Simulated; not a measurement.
## YWClO4 (C2/m): Cl_i (6-fold void), q = +1

How does the lattice of YWClO4 (C2/m) respond to Cl_i (6-fold void) at charge +1, and which states lie at the filling edge? The model is a cell of 56 host atoms with 1 Cl put in.

Calculated with an electronic-structure code; plane-wave PAW DFT, PBEsol and r2SCAN; relaxation and single points of a defect supercell at fixed charge in a uniform background.

### 1. Set-up

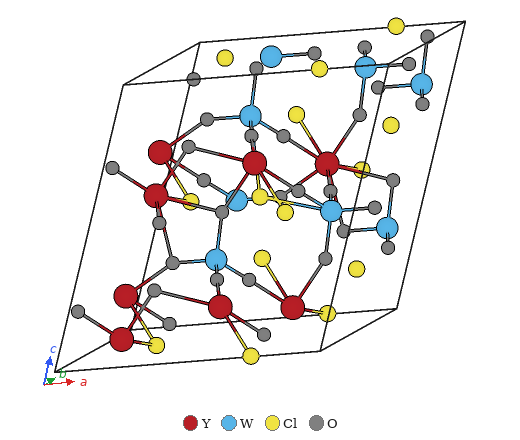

Start, viewed slightly off an axis; yttrium red, tungsten blue, chlorine yellow, oxygen grey. Bonds to atoms that aren't drawn are left out. Some periodic images of atoms are drawn too.

The cell holds 57 atoms: 8 Y, 8 W, 9 Cl and 32 O. Cell: a = 9.953 Å, b = 10.405 Å, c = 12.530 Å, α = 50.4°, β = 75.5°, γ = 75.9°. It derives from YWClO4 (space group C2/m). Nearest the centre at fractional (0.383, 0.613, 0.876): Cl57 at 0.00 Å, O56 at 2.58 Å, Cl18 at 2.59 Å, Cl22 at 2.59 Å, O29 at 2.65 Å, O28 at 2.68 Å, O49 at 2.75 Å, W16 at 2.94 Å. The cell carries charge +1.

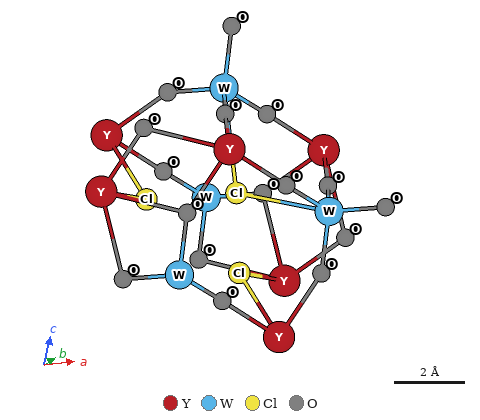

The atoms within 5 Å of the centre.

Structure file:

```xyz
57
Lattice="-2.0590 7.2495 6.5019 8.1611 0.0000 6.4543 10.2201 7.2495 -0.0476" Properties=species:S:1:pos:R:3 pbc="T T T"
Y     7.1541    3.6247    2.4806
Y    12.2642    7.2495    2.4568
Y    10.2052    7.2495    8.9587
Y    15.3152   10.8742    8.9349
Y     1.0070    3.6247    3.9737
Y     6.1170    7.2495    3.9499
Y     4.0580    7.2495   10.4518
Y     9.1681   10.8742   10.4280
W     4.9354    3.6247    4.9435
W    10.0455    7.2495    4.9197
W     7.9865    7.2495   11.4216
W    13.0965   10.8742   11.3978
W     3.2257    3.6247    1.5107
W     8.3357    7.2495    1.4869
W     6.2767    7.2495    7.9888
W    11.3868   10.8742    7.9650
Cl    7.7050    3.6247    8.1773
Cl   12.8150    7.2495    8.1535
Cl    2.5949    7.2495    8.2011
Cl    7.7050   10.8742    8.1773
Cl    8.6172    3.6247    4.7313
Cl   13.7273    7.2495    4.7075
Cl    3.5072    7.2495    4.7551
Cl    8.6172   10.8742    4.7313
O     4.9336    3.6247    1.9818
O    10.0436    7.2495    1.9580
O     7.9847    7.2495    8.4599
O    13.0947   10.8742    8.4361
O     3.2275    3.6247    4.4725
O     8.3375    7.2495    4.4487
O     6.2785    7.2495   10.9506
O    11.3886   10.8742   10.9268
O     2.3377    2.2357    2.2216
O     7.4478    5.8605    2.1978
O     5.3888    5.8605    8.6997
O    10.4988    9.4852    8.6759
O     5.8234    5.0138    4.2326
O    10.9334    8.6385    4.2088
O     8.8744    8.6385   10.7107
O    13.9845   12.2633   10.6869
O     5.8234    2.2357    4.2326
O    10.9334    5.8605    4.2088
O     0.7133    5.8605    4.2564
O     5.8234    9.4852    4.2326
O    10.4988    5.0138    8.6759
O    15.6089    8.6385    8.6521
O     5.3888    8.6385    8.6997
O    10.4988   12.2633    8.6759
O     5.0524    3.6247    6.6967
O    10.1625    7.2495    6.6729
O    -0.0576    7.2495    6.7205
O     5.0524   10.8742    6.6967
O    11.2698    3.6247    6.2119
O    16.3798    7.2495    6.1881
O     6.1597    7.2495    6.2357
O    11.2698   10.8742    6.2119
Cl   13.1647    9.1285    6.4048
```

The host's dielectric constants go in as inputs: principal values (3.38, 3.65, 3.81) for the electrons alone, principal values (8.78, 8.84, 9.64) with the ions, computed on the host (DFPT, PBEsol).

The cell's shortest repeat is 10.0 Å.

### 2. Relaxing the atoms, PBEsol

Each atom starts 0.05 Å or so off its site in a random direction. Forces are taken at one point at (¼, ¼, ¼). The cell holds 1 electron fewer than the neutral one, with a uniform background that keeps it neutral on the whole.

File qp1.relax/input.yaml:

```yaml
crystal:
  lattice:
    - [-2.05898538, 7.24948739, 6.50188283]
    - [8.16109766, 0.0, 6.45428164]
    - [10.22008304, 7.24948739, -0.04760119]
  atoms:
    - { symbol: "Y", position: [0.05459901, 0.33261389, 0.44540099] }
    - { symbol: "Y", position: [0.05459901, 0.33261389, 0.94540099] }
    - { symbol: "Y", position: [0.55459901, 0.83261389, 0.44540099] }
    - { symbol: "Y", position: [0.55459901, 0.83261389, 0.94540099] }
    - { symbol: "Y", position: [0.44540099, 0.16738611, 0.05459901] }
    - { symbol: "Y", position: [0.44540099, 0.16738611, 0.55459901] }
    - { symbol: "Y", position: [0.94540099, 0.66738611, 0.05459901] }
    - { symbol: "Y", position: [0.94540099, 0.66738611, 0.55459901] }
    - { symbol: W, position: [0.31397809, 0.45100973, 0.18602191] }
    - { symbol: W, position: [0.31397809, 0.45100973, 0.68602191] }
    - { symbol: W, position: [0.81397809, 0.95100973, 0.18602191] }
    - { symbol: W, position: [0.81397809, 0.95100973, 0.68602191] }
    - { symbol: W, position: [0.18602191, 0.04899027, 0.31397809] }
    - { symbol: W, position: [0.18602191, 0.04899027, 0.81397809] }
    - { symbol: W, position: [0.68602191, 0.54899027, 0.31397809] }
    - { symbol: W, position: [0.68602191, 0.54899027, 0.81397809] }
    - { symbol: Cl, position: [0.37814622, 0.88691767, 0.12185378] }
    - { symbol: Cl, position: [0.37814622, 0.88691767, 0.62185378] }
    - { symbol: Cl, position: [0.87814622, 0.38691767, 0.12185378] }
    - { symbol: Cl, position: [0.87814622, 0.38691767, 0.62185378] }
    - { symbol: Cl, position: [0.12185378, 0.61308233, 0.37814622] }
    - { symbol: Cl, position: [0.12185378, 0.61308233, 0.87814622] }
    - { symbol: Cl, position: [0.62185378, 0.11308233, 0.37814622] }
    - { symbol: Cl, position: [0.62185378, 0.11308233, 0.87814622] }
    - { symbol: O, position: [0.13192193, 0.17686858, 0.36807807] }
    - { symbol: O, position: [0.13192193, 0.17686858, 0.86807807] }
    - { symbol: O, position: [0.63192193, 0.67686858, 0.36807807] }
    - { symbol: O, position: [0.63192193, 0.67686858, 0.86807807] }
    - { symbol: O, position: [0.36807807, 0.32313142, 0.13192193] }
    - { symbol: O, position: [0.36807807, 0.32313142, 0.63192193] }
    - { symbol: O, position: [0.86807807, 0.82313142, 0.13192193] }
    - { symbol: O, position: [0.86807807, 0.82313142, 0.63192193] }
    - { symbol: O, position: [0.17712709, 0.16674738, 0.13126949] }
    - { symbol: O, position: [0.17712709, 0.16674738, 0.63126949] }
    - { symbol: O, position: [0.67712709, 0.66674738, 0.13126949] }
    - { symbol: O, position: [0.67712709, 0.66674738, 0.63126949] }
    - { symbol: O, position: [0.32287291, 0.33325262, 0.36873051] }
    - { symbol: O, position: [0.32287291, 0.33325262, 0.86873051] }
    - { symbol: O, position: [0.82287291, 0.83325262, 0.36873051] }
    - { symbol: O, position: [0.82287291, 0.83325262, 0.86873051] }
    - { symbol: O, position: [0.13126949, 0.52485604, 0.17712709] }
    - { symbol: O, position: [0.13126949, 0.52485604, 0.67712709] }
    - { symbol: O, position: [0.63126949, 0.02485604, 0.17712709] }
    - { symbol: O, position: [0.63126949, 0.02485604, 0.67712709] }
    - { symbol: O, position: [0.36873051, 0.97514396, 0.32287291] }
    - { symbol: O, position: [0.36873051, 0.97514396, 0.82287291] }
    - { symbol: O, position: [0.86873051, 0.47514396, 0.32287291] }
    - { symbol: O, position: [0.86873051, 0.47514396, 0.82287291] }
    - { symbol: O, position: [0.41610313, 0.61900299, 0.08389687] }
    - { symbol: O, position: [0.41610313, 0.61900299, 0.58389687] }
    - { symbol: O, position: [0.91610313, 0.11900299, 0.08389687] }
    - { symbol: O, position: [0.91610313, 0.11900299, 0.58389687] }
    - { symbol: O, position: [0.08389687, 0.88099701, 0.41610313] }
    - { symbol: O, position: [0.08389687, 0.88099701, 0.91610313] }
    - { symbol: O, position: [0.58389687, 0.38099701, 0.41610313] }
    - { symbol: O, position: [0.58389687, 0.38099701, 0.91610313] }
  supercell: [1, 1, 1]
  defects:
    - { interstitial: { symbol: Cl, position: [0.383192, 0.61277, 0.876004] } }
total_charge: 1
basis:
  ecutwfc: 420
  xc_grid: 2
hamiltonian:
  xc: pbesol
  pseudopotentials: { kind: paw, paw: { folder: soft_1 }, xc_functional: pbe }
kpoints:
  mp_grid: { grid: [1, 1, 1], shift: [0.25, 0.25, 0.25] }
scf:
  occupations: { method: fixed }
  max_iter: 80
output:
  forces: true
  charged_corrections:
    epsilon: [[3.76, 0.0, 0.07], [0.0, 3.38, 0.0], [0.07, 0.0, 3.7]]
    static_epsilon: [[9.63, 0.0, -0.08], [0.0, 8.78, 0.0], [-0.08, 0.0, 8.85]]
relax:
  f_tol: 0.02
  max_steps: 80
  random_displacement: { amplitude: 0.05, seed: 667 }
checkpoint:
  write: "../qp1.relax.run"
  compress: false
  write_wavefunctions: true
  write_every: 100000
```

The run is started by

```sh
> dft run input.yaml --threads 4 --pin off --max-ram 7536MiB --backend cpu --events-out ev --progress --plain --runs-dir out
```

Numbers of over 12 decimals in the logs are rounded to 6 here.

What it wrote:

```text
[... repeated set-up lines and file paths are left out, and long positions are rounded to six places ...]
Engine: dft, aarch64-unknown-linux-gnu
Pseudopotentials: kind: paw
Pseudopotential: Y, paw, valence charge 11, recommended cutoff 420 eV (normal), soft_1/Y.paw
Pseudopotential: W, paw, valence charge 14, recommended cutoff 420 eV (normal), soft_1/W.paw
Pseudopotential: Cl, paw, valence charge 7, recommended cutoff 420 eV (normal), soft_1/Cl.paw
Pseudopotential: O, paw, valence charge 6, recommended cutoff 420 eV (normal), soft_1/O.paw
Functional definition: PBEsol
  exchange = pbesol_x
  correlation = pbesol_c
Crystal: 57 atoms, lattice volume = 962.033 Å³
Basis set: ecut = 420 eV, 18833 PW (Γ), exchange–correlation on 144×144×180 points (8 copies of the dense FFT grid, shifted against one another)
Bands: 284, of which v1, the nominal top of the filled ones, is band 227 counted from 1 (226 counted from 0)
Symmetry: 1 space group operations
k-points: 1
Non-local potential: Y, projectors of the file, l = 0: 3, l = 1: 2, l = 2: 2, l = 3: 1
Non-local potential: W, projectors of the file, l = 0: 3, l = 1: 2, l = 2: 2, l = 3: 1
Non-local potential: Cl, projectors of the file, l = 0: 2, l = 1: 2, l = 2: 1
Non-local potential: O, projectors of the file, l = 0: 2, l = 1: 2, l = 2: 1
PAW form: soft (Blöchl's): semilocal exchange-correlation on the pseudo side does not see the compensation charge
PAW frozen core: Y, regenerated for the run's functional, and the local potential with it (the file was generated under x = pbe(κ = 0.804, μ = 0.219515), c = pbe(β = 0.066725))
PAW frozen core: W, regenerated for the run's functional, and the local potential with it (the file was generated under x = pbe(κ = 0.804, μ = 0.219515), c = pbe(β = 0.066725))
PAW frozen core: Cl, regenerated for the run's functional, and the local potential with it (the file was generated under x = pbe(κ = 0.804, μ = 0.219515), c = pbe(β = 0.066725))
PAW frozen core: O, regenerated for the run's functional, and the local potential with it (the file was generated under x = pbe(κ = 0.804, μ = 0.219515), c = pbe(β = 0.066725))
PAW one-centre angular grid: Y, 590 points (default); XC on 64 Gauss nodes
PAW one-centre angular grid: W, 590 points (default); XC on 64 Gauss nodes
PAW one-centre angular grid: Cl, 110 points (default); XC on 64 Gauss nodes
PAW one-centre angular grid: O, 110 points (default); XC on 64 Gauss nodes
Initial density: superposition of atomic densities (chi_scale 0.1, normalization cell, long waves kept (reshape's long-wave potential 0.10 eV rms))
Initial wavefunctions: pseudopotential atomic-orbital guess
Functional: x = pbesol(κ = 0.804, μ = 0.123457), c = pbesol(β = 0.046)
SCF iter   1: F=—  HF=-140015.258790 eV  |F-HF|=—  |Δ(HF+E_count)|=         —  Δρ=8.40e-2  dr2=1.35e2  ethr=3.10e-3  ⟨swp⟩=5.0  Hψ=832  notcnv=0  defer=53
preconditioner: auto → Resta (q_TF=auto, 2.407 Å⁻¹)  ε∞=4.7  [insulator: Δε(μ)=0.313 eV  Ē_g=11.169 eV  n_scr=224 (ndim 8)  ℏωp=21.6 eV  f_vac=0.054  ε∞_Penn≈4.7]
SCF iter   2: F=—  HF=-139988.389452 eV  |F-HF|=—  |Δ(HF+E_count)|=    2.69e1  Δρ=4.39e-2  dr2=1.78e1  ethr=3.10e-3  ⟨swp⟩=4.0  Hψ=726  notcnv=0  defer=51
SCF iter   3: F=—  HF=-139985.690248 eV  |F-HF|=—  |Δ(HF+E_count)|=    2.70e0  Δρ=2.41e-2  dr2=9.15e0  ethr=3.10e-3  ⟨swp⟩=2.0  Hψ=432  notcnv=0  defer=50
SCF iter   4: F=—  HF=-139984.531656 eV  |F-HF|=—  |Δ(HF+E_count)|=    1.16e0  Δρ=1.74e-2  dr2=4.34e0  ethr=2.01e-3  ⟨swp⟩=3.0  Hψ=449  notcnv=0  defer=50
SCF iter   5: F=—  HF=-139983.981350 eV  |F-HF|=—  |Δ(HF+E_count)|=   5.50e-1  Δρ=8.77e-3  dr2=7.22e-1  ethr=9.55e-4  ⟨swp⟩=2.0  Hψ=366  notcnv=0  defer=55
SCF iter   6: F=—  HF=-139983.999696 eV  |F-HF|=—  |Δ(HF+E_count)|=   1.83e-2  Δρ=1.35e-2  dr2=2.06e0  ethr=1.59e-4  ⟨swp⟩=3.0  Hψ=368  notcnv=0  defer=55  recentre
SCF iter   7: F=—  HF=-139983.994132 eV  |F-HF|=—  |Δ(HF+E_count)|=   5.56e-3  Δρ=8.84e-3  dr2=1.17e0  ethr=1.59e-4  ⟨swp⟩=3.0  Hψ=368  notcnv=0  defer=55
SCF iter   8: F=—  HF=-139983.973810 eV  |F-HF|=—  |Δ(HF+E_count)|=   2.03e-2  Δρ=7.46e-3  dr2=7.38e-1  ethr=1.59e-4  ⟨swp⟩=2.0  Hψ=236  notcnv=0  defer=53
SCF iter   9: F=—  HF=-139983.956543 eV  |F-HF|=—  |Δ(HF+E_count)|=   1.73e-2  Δρ=2.16e-3  dr2=3.94e-2  ethr=1.59e-4  ⟨swp⟩=1.0  Hψ=303  notcnv=0  defer=51
SCF iter  10: F=—  HF=-139983.966500 eV  |F-HF|=—  |Δ(HF+E_count)|=   9.96e-3  Δρ=3.05e-3  dr2=9.17e-2  ethr=8.68e-6  ⟨swp⟩=3.0  Hψ=368  notcnv=0  defer=55
SCF iter  11: F=—  HF=-139983.967886 eV  |F-HF|=—  |Δ(HF+E_count)|=   1.39e-3  Δρ=2.61e-3  dr2=7.76e-2  ethr=8.68e-6  ⟨swp⟩=2.0  Hψ=236  notcnv=0  defer=52
SCF iter  12: F=—  HF=-139983.968331 eV  |F-HF|=—  |Δ(HF+E_count)|=   4.45e-4  Δρ=1.09e-3  dr2=1.40e-2  ethr=8.68e-6  ⟨swp⟩=2.0  Hψ=235  notcnv=0  defer=52
SCF iter  13: F=—  HF=-139983.968210 eV  |F-HF|=—  |Δ(HF+E_count)|=   1.21e-4  Δρ=2.85e-4  dr2=9.03e-4  ethr=3.08e-6  ⟨swp⟩=1.0  Hψ=234  notcnv=0  defer=50
SCF iter  14: F=—  HF=-139983.969289 eV  |F-HF|=—  |Δ(HF+E_count)|=   1.08e-3  Δρ=1.33e-4  dr2=2.20e-4  ethr=1.99e-7  ⟨swp⟩=2.0  Hψ=312  notcnv=0  defer=50
SCF iter  15: F=—  HF=-139983.969314 eV  |F-HF|=—  |Δ(HF+E_count)|=   2.58e-5  Δρ=1.54e-4  dr2=2.92e-4  ethr=4.84e-8  ⟨swp⟩=2.0  Hψ=348  notcnv=0  defer=50
[...]
relax step  18: F+E_penalty+E_count = -139986.42220613 eV  Δ(F+E_penalty+E_count) = -1.250e-3 eV  max|allowed force component| = 4.012e-2 eV/Å  Δτ_max = 0.0836 Å  (8 SCF iters, dr2 threshold 5.43e-7 eV, accepted)
relax step  19: F+E_penalty+E_count = -139986.42398015 eV  Δ(F+E_penalty+E_count) = -1.774e-3 eV  max|allowed force component| = 7.803e-2 eV/Å  Δτ_max = 0.1017 Å  (8 SCF iters, dr2 threshold 1.61e-6 eV, accepted)
relax step  20: F+E_penalty+E_count = -139986.42547336 eV  Δ(F+E_penalty+E_count) = -1.493e-3 eV  max|allowed force component| = 2.133e-1 eV/Å  Δτ_max = 0.1743 Å  (8 SCF iters, dr2 threshold 6.09e-6 eV, accepted)
relax step  21: F+E_penalty+E_count = -139986.43297667 eV  Δ(F+E_penalty+E_count) = -7.503e-3 eV  max|allowed force component| = 3.013e-1 eV/Å  Δτ_max = 0.1563 Å  (6 SCF iters, dr2 threshold 4.55e-5 eV, accepted)
relax step  22: F+E_penalty+E_count = -139986.45554729 eV  Δ(F+E_penalty+E_count) = -2.257e-2 eV  max|allowed force component| = 2.767e-1 eV/Å  Δτ_max = 0.1986 Å  (6 SCF iters, dr2 threshold 9.08e-5 eV, accepted)
relax step  23: F+E_penalty+E_count = -139986.46049493 eV  Δ(F+E_penalty+E_count) = -4.948e-3 eV  max|allowed force component| = 2.515e-1 eV/Å  Δτ_max = 0.1412 Å  (6 SCF iters, dr2 threshold 6.46e-5 eV, accepted)
relax step  24: F+E_penalty+E_count = -139986.47373333 eV  Δ(F+E_penalty+E_count) = -1.324e-2 eV  max|allowed force component| = 3.077e-1 eV/Å  Δτ_max = 0.0563 Å  (6 SCF iters, dr2 threshold 5.23e-5 eV, accepted)
relax step  25: F+E_penalty+E_count = -139986.48338359 eV  Δ(F+E_penalty+E_count) = -9.650e-3 eV  max|allowed force component| = 7.407e-2 eV/Å  Δτ_max = 0.0380 Å  (5 SCF iters, dr2 threshold 7.82e-5 eV, accepted)
relax step  26: F+E_penalty+E_count = -139986.48525105 eV  Δ(F+E_penalty+E_count) = -1.867e-3 eV  max|allowed force component| = 2.334e-2 eV/Å  Δτ_max = 0.0155 Å  (7 SCF iters, accepted)
[...]
relax step  27: F+E_penalty+E_count = -139986.48625482 eV  Δ(F+E_penalty+E_count) = -1.004e-3 eV  max|allowed force component| = 1.767e-2 eV/Å  Δτ_max = 0.0140 Å  (8 SCF iters, accepted)
NSCF: frozen V_eff on 1 k-points
the band table was solved once a step of the walk had ended and its energy, with any forces and stress, was formed, with the checks that follow a solve (1282 applications of the Hamiltonian). They found nothing against the state; [...]
SCF converged after 8 iterations
Free energy (F): -139986.486255 eV
Harris-Foulkes:  -139986.486255 eV  (|F-HF|=4.89e-9)
Internal energy: -139986.486255 eV  (E = F + TS)
E sigma→0 (E₀):  -139986.486255 eV
Fermi energy:    5.398083 eV
--- Per-component energies (eV) ---
  E_band       = -4237.068697
  E_kinetic    = 12590.532060
  E_local      = -34722.790465  (includes V_loc(G=0)·N_el)
  E_nonlocal   = 2010.442388
  E_hartree    = 13156.245983
  E_xc         = -6734.265773
  E_vxc        = -7391.794195  (∫ρ·V_xc dr)
  E_paw        = -100510.205727  (= ΣΔE_a)
  E_vpaw       = -3035.979043  (= ΣTr[D̂ρ^β])
  E_aug_tail   = 0.027343  (compensation charges beyond the density's cutoff)
  E_ewald      = -25781.272215
  E_core_change = 4.800152  (= ΣΔE_core)
  E_smearing   = -0.000000  (= −TS)
  E_closure    = 0.000000  (closes the sum)
  E_deformation_potential = 13.771290  (in the stress; not in F)
  Σ components = -139986.486255   (vs F -139986.486255, Δ=0.00e0)
--- Forces (eV/Å), atoms counted from 1 ---
  atom   1  Y      0.00189506     0.00232104     0.00317027
  atom   2  Y      0.00435124    -0.00811087    -0.00727233
  [... 6 atoms left out ...]
  atom   9  W      0.00081206    -0.00686029    -0.00253761
  [... 6 atoms left out ...]
  atom  16  W     -0.00054187    -0.00348072     0.00181187
  [... 1 atom left out ...]
  atom  18  Cl    -0.00341904     0.00887852    -0.00449227
  [... 3 atoms left out ...]
  atom  22  Cl     0.00165018    -0.00354594     0.00489241
  [... 5 atoms left out ...]
  atom  28  O     -0.00144357    -0.00286453     0.00111160
  atom  29  O     -0.00801680    -0.00104471    -0.00011451
  [... 8 atoms left out ...]
  atom  38  O     -0.01158945    -0.00446081     0.00438941
  [... 10 atoms left out ...]
  atom  49  O      0.00176989     0.00013749    -0.00269330
  [... 6 atoms left out ...]
  atom  56  O     -0.00005475     0.00373136    -0.00482384
  atom  57  Cl     0.00305938    -0.00698631     0.00452183
  max |Σ_I F_I| component: 4.41e-5 eV/Å
--- Charged-cell corrections in eV (Makov–Payne, q = +1.000 e, ε = [[9.630, 0.000, -0.080], [0.000, 8.780, 0.000], [-0.080, 0.000, 8.850]]) ---
  F (periodic)     = -139986.486255  (uncorrected; the corrections below are reported, never added to it)
  E_corr1          = +0.229923  (monopole, q²α_M/2ε̄L, of the cell on which ε is isotropic)
  F Makov-Payne    = -139986.256331  (F + E_corr1; no measured alignment; for a localised charge, not one spread in a band: unchecked)
  no potential alignment in this run, which stands beside a crystal: run the host's input off dft write-host-input, and read the two finished runs by dft place-levels (neither reads a slab, a wire or a sheet, whose cell leaves a vacuum)
--- Band table (eV) ---
  k-point 0: bands = ["-68.8169", "-68.8061", "-68.8055", "-68.8021", [... 276 left out ...] "11.9719", "12.0029", "12.0793", "12.1275"]
--- Relaxed structure (27 steps of the walk, 27 accepted, 0 SCFs on fresh bases) ---
  F+E_penalty+E_count = -139986.48625482 eV   max|allowed force component| = 1.767e-2 eV/Å
  atoms:
    - { symbol: Y, position: [0.056348, 0.330389, 0.448067] }
    - { symbol: Y, position: [0.053521, 0.330419, 0.952638] }
    [... 6 atoms left out ...]
    - { symbol: W, position: [0.317572, 0.445297, 0.190601] }
    [... 6 atoms left out ...]
    - { symbol: W, position: [0.688753, 0.542887, 0.814437] }
    [... 1 atom left out ...]
    - { symbol: Cl, position: [0.273007, 0.926592, 0.593208] }
    [... 3 atoms left out ...]
    - { symbol: Cl, position: [0.122994, 0.607255, 0.884405] }
    [... 5 atoms left out ...]
    - { symbol: O, position: [0.623429, 0.676070, 0.864705] }
    - { symbol: O, position: [0.374973, 0.313240, 0.140550] }
    [... 8 atoms left out ...]
    - { symbol: O, position: [0.324559, 0.331953, 0.873190] }
    [... 10 atoms left out ...]
    - { symbol: O, position: [0.416003, 0.617219, 0.084501] }
    [... 6 atoms left out ...]
    - { symbol: O, position: [0.589129, 0.373119, 0.917525] }
    - { symbol: Cl, position: [0.413985, 0.783965, 0.735299] }
```

It took 6 min on 4 threads of Arm Neoverse V1, shared host; peak memory 1.9 GiB; 23 min of CPU time.

(Part 1 of 2 ends here.)

[Logs are printed without paths, hosts, clocks, repeated set-up lines and the standing remarks that a program may print on its own settings, such as how far it seeks lower states.]

[Hosts, paths, dates, database ids (printed as entryN), source tags and the programs' standing remarks are cut or masked in the printed files.]

[A defect's name tells the site on which it was built; relaxed atoms can leave that site.]

[For some hosts the program warned that the k-mesh of the response run may be too coarse for force constants and the static dielectric constant; such warnings are not shown here.]
